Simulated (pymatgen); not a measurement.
# Which form of BaGe₃?

BaGe₃ is shown here in two structures: hexagonal P6₃/mmc with a = 6.892 Å and c = 5.076 Å, and tetragonal I4/mmm with a = 7.925 Å and c = 12.932 Å; both cells were computed by DFT. Both X-ray powder patterns were calculated from the crystal structure from 0° to 30° for X-rays of 1 Å (kinematic theory, neutral, spherical atoms, the atoms at rest). Lines under 2 % of the strongest are left out.

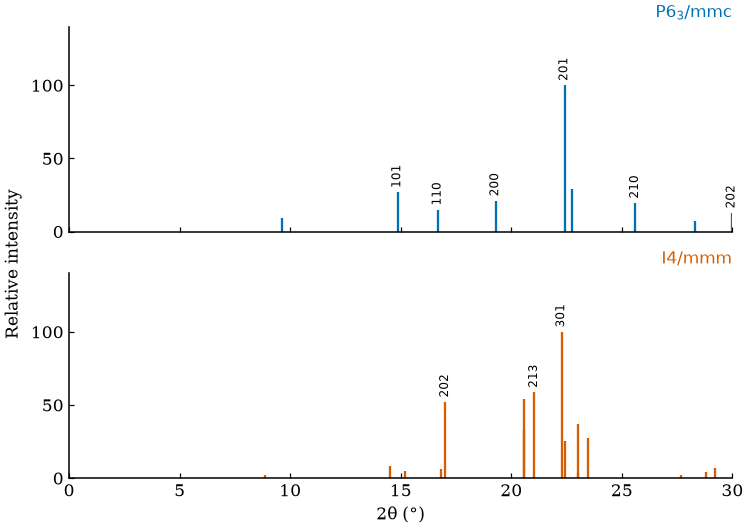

A line at 21.05° (59 %) points to I4/mmm: P6₃/mmc has none within 0.6° of it. The P6₃/mmc form takes 26.1 Å³ an atom, the I4/mmm form 25.4 Å³. The simulation doesn't tell which of the two is stable.

Measured cost of the runs behind these results (pymatgen, X-ray powder pattern, BaGe3): 2 runs, 1.4 s each, on 1 thread of Arm Neoverse V2, shared host.
